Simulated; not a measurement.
# Where Lu_Mg puts its levels in the gap of MgF2 (P4_2/mnm), part 2 of 2

Wanted: the transition levels of a substitutional impurity in MgF2 (P4_2/mnm), from a cell of 72 host atoms with 1 Mg taken out and 1 Lu put in.

Place-levels on PBEsol runs: charge-transition levels and formation energies with image-charge correction and potential alignment at the atomic sites; PAW set soft_1.

So far: Set-up; Charge states; place-levels, PBEsol.

## (3) place-levels, PBEsol (continued)

Levels between the charges placed, in eV above the valence top:

```csv
,gap (eV),(+1/0),(0/−1)
PBEsol,6.89,6.94,6.98
```

Corrections by state:

```csv
charge,moment (μB),image terms and alignment (eV),band filling (eV),ε used,"over the lowest of its charge, as the program ranks them, band filling apart (eV)"
+1,0.0,0.766,-,"principal values (4.84, 5.73, 5.73)",0.000
0,1.0,0.000,-,-,0.000
−1,0.0,-0.154,-0.592,"principal values (4.84, 5.73, 5.73)",0.000
−1,2.0,-0.136,-,"principal values (4.84, 5.73, 5.73)",0.517
```

The charged structures listed were also run neutral, and place-levels reads from each pair, by the potential or the spins, how wide the charge is by which they differ; that can be the carrier of either run.

```csv
charge,rms radius (Å),spread where it is widest against the cell (Å),wide from (Å),reading
+1,5.0,2.95,1.61,wide
−1,3.8,2.20,1.61,wide
```

The neutral runs of these pairs need not share the spin of the lowest neutral state, and very wide values only mean spread over the cell.

From the program's caveats on the states, each cut to its opening words:

- charge +1: it parts from the run at its places by a charge that spreads by about 2.9 Å along one vector (1.6 Å or more is wide), by its potential at epsilon [2.03, 2.03, [...]
- charge +1: its alignment with the host at atomic sites is doubtful: the mean over the far sites moves by +0.0649 eV from their farther parts to their nearer, more than [...]
- charge +1: its displacements don't fall off away from the defect: farther atoms stand 0.023 Å off the host's places
- charge 0 (1 μB): its displacements don't fall off away from the defect: farther atoms stand 0.013 Å off the host's places
- charge −1: it parts from the run at its places by a charge that spreads by about 2.2 Å along one vector (1.6 Å or more is wide), by the spins about the atoms, where the [...]
- charge −1: a band-filling correction moves a carrier to the host's band edge, which changes its energy by -0.592 eV
- charge −1: its displacements don't fall off away from the defect: farther atoms stand 0.012 Å off the host's places
- charge −1 (2 μB): it parts from the run at its places by a charge that spreads by about 3.8 Å along one vector (1.6 Å or more is wide), by its potential at epsilon [2.03, 2.03, [...]
- charge −1 (2 μB): its alignment with the host at atomic sites is doubtful: the mean over the far sites moves by -0.0573 eV from their farther parts to their nearer, more than [...]
- charge −1 (2 μB): its displacements don't fall off away from the defect: farther atoms stand 0.029 Å off the host's places
- charge −1 (2 μB): its moments are held at its close (magnetization.spin_locking), by a field of 0.196 eV a Bohr magneton, and its energy and levels are of the state that this [...]

The host's formation energy from the elements is -3.531 eV per atom; it sets how far the chemical potentials can move.

Limit set by the element alone; other compounds of these elements are not counted. Chemical potentials from the elements' reference states: F 0.00 eV, Mg -10.59 eV, Lu 0.00 eV. Formation energies (F-rich), with the Fermi level at the valence top and at the conduction bottom (gap 6.89 eV):

```
charge  at valence top (eV)  at conduction bottom (eV)  correction included (eV)
    +1               -15.39                      -8.51                      0.77
     0                -8.46                      -8.46                      0.00
    −1                -1.48                      -8.36                     -0.75
```

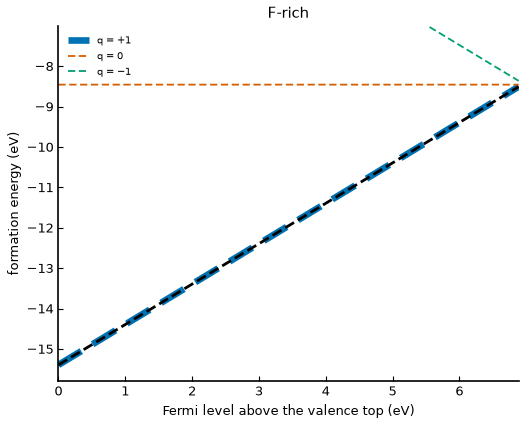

Formation energy against Fermi level; the thick line follows the lowest charge state.

Limit set by the element alone; other compounds of these elements are not counted. Chemical potentials from the elements' reference states: Mg 0.00 eV, F -5.30 eV, Lu 0.00 eV. Formation energy by charge state (Mg-rich; gap 6.89 eV):

```
charge  at valence top (eV)  at conduction bottom (eV)  correction included (eV)
    +1                -4.80                       2.09                      0.77
     0                 2.14                       2.14                      0.00
    −1                 9.12                       2.23                     -0.75
```

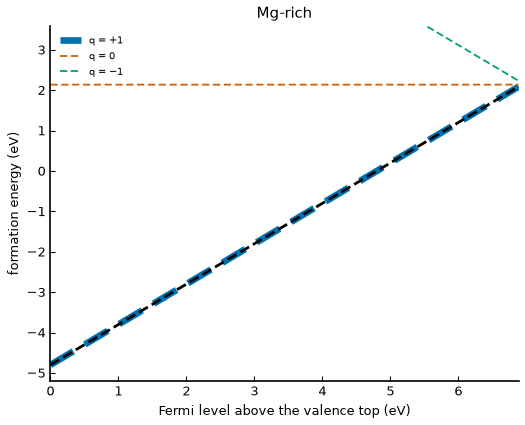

Formation energy against Fermi level; the thick line follows the lowest charge state.

Charge transition levels, in eV, zero at the valence-band top of the host:

```
       conduction bottom  valence top
Lu_Mg               6.89         0.00
```

|  | level | energy (eV) |
| --- | --- | --- |
| Lu_Mg | (+1/0) | 6.94 |
| Lu_Mg | (0/−1) | 6.98 |

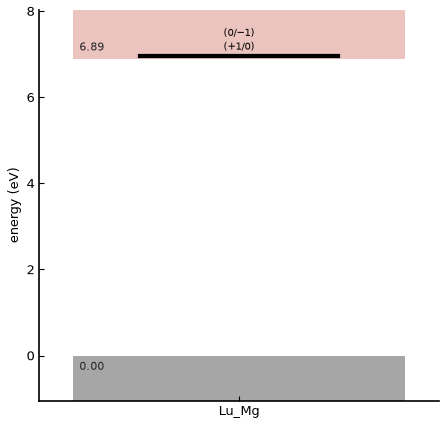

Charge transition levels. Shaded: valence and conduction bands.

## (4) The same at the relaxations' own k-points

The relaxations' own energies give the levels at their sampling, for comparison.

The input, levels.relax_mesh.yaml:

```yaml
host:
  run: host.relax.run
  levels_from: { run: edges.relax.run }
states: [qm1.relax.run, q0_M1.relax.run, qp1.relax.run, qm1_M2.relax.run]
chemical_potentials:
  Mg:
    energy: -1912.054729
    dataset: "<sha256 of the dataset>"
  Lu:
    energy: -14612.10159
    dataset: "<sha256 of the dataset>"
```

Command:

```sh
> dft place-levels levels.relax_mesh.yaml -- --threads 4 --pin off --max-ram 7536MiB
```

What it wrote:

```text
(+1/0) 6.928 eV above the valence edge, in the conduction band
[...]
formation energy of charge +1: -4.802 eV with the Fermi level at the valence edge
formation energy of charge 0: +2.125 eV with the Fermi level at the valence edge
formation energy of charge -1: +9.105 eV with the Fermi level at the valence edge
  edges by pbesol of host.levels_from (edges.relax.run), its mesh sampled to repeats of 27.57 Å (the valence edge +0.099 eV and the conduction edge -0.585 eV from those of the host's own run), gap 6.887 eV; the host is sampled to repeats of 13.06 Å
[... the lines on each state left out ...]
```

The job ended after 0.17 s (4 threads of Arm Neoverse V1, shared host).

Levels between neighbouring charges, in eV above the valence top:

```
                        gap (eV)  (+1/0)  (0/−1)
one point at (¼, ¼, ¼)      6.89    6.93    6.98
  a 2×2×2 shifted mesh      6.89    6.94    6.98
```

Going from one point at (¼, ¼, ¼) to a 2×2×2 shifted mesh moves the levels that carry no band-filling term by up to 0.01 eV and formation energies against the elements by up to 0.01 eV; band-filling terms, which differ between samplings, are in these energies.

## (5) Results

```json
{"gap of the host": "6.89 eV (PBEsol)", "level (plus 1/0)": "6.94 eV above the valence top, past the conduction bottom", "level (0/minus 1)": "6.98 eV above the valence top, past the conduction bottom (7.57 eV above the valence top without the band-filling term)", "lowest of the charges placed, just above the valence top (0.02 eV)": "+1", "lowest of the charges placed, just below the conduction bottom (0.02 eV)": "+1", "lowest formation energy at mid-gap of the charges run, F-rich": "-11.95 eV", "lowest formation energy at mid-gap of the charges run, Mg-rich": "-1.36 eV"}
```

What this shows: Of the charges placed (−1, 0 and +1), +1 is the lowest from 0.02 eV above the valence top to 0.02 eV below the conduction bottom, a gap of 6.89 eV. (+1/0) lies 0.05 eV from a band edge, less than the doubt on such levels. Charges above +1 were not placed, so these runs say nothing of levels that involve them. States placed: +1 at 0 μB; 0 at 1 μB; −1 at 0 μB and 2 μB. Other spin states or structures, where not listed, weren't placed. The program finds carriers beyond a band edge of the host and adds a band-filling term at charge −1 (-0.59 eV); steps to such a charge show no bound level, and a defect level inside a band would be read the same way. Lu is taken at its element; compounds, which aren't counted here, bound the chemical potentials and would shift these formation energies. The lowest formation energy (F-rich) is negative across the gap, so the defect would form by itself: these chemical potentials lie beyond what competing compounds allow, or the host is unstable against it. Going from one point at (¼, ¼, ¼) to a 2×2×2 shifted mesh moves the levels that carry no band-filling term by up to 0.01 eV and formation energies against the elements by up to 0.01 eV; band-filling terms, which differ between samplings, are in these energies. The program doubts the alignment of potentials for at least one state, a sign that the cell is small. What this leaves open: PBEsol makes the gap too small and tends to spread out bound carriers; where a gas molecule sets a chemical potential or the host's formation energy, its binding is uncorrected; spin–orbit coupling, which can matter with heavy atoms, is left out.

[Logs are printed without paths, hosts, clocks, repeated set-up lines and the standing remarks that a program may print on its own settings, such as how far it seeks lower states.]

[Hosts, paths, dates, database ids (printed as entryN), source tags and the programs' standing remarks are cut or masked in the printed files.]

[Where a table of states has a column of steps, it counts the stored structures, which are thinned; the runs took as many ionic steps or more.]

[A defect's name tells the site on which it was built; relaxed atoms can leave that site.]

[For some hosts the program warned that the k-mesh of the response run may be too coarse for force constants and the static dielectric constant; such warnings are not shown here.]
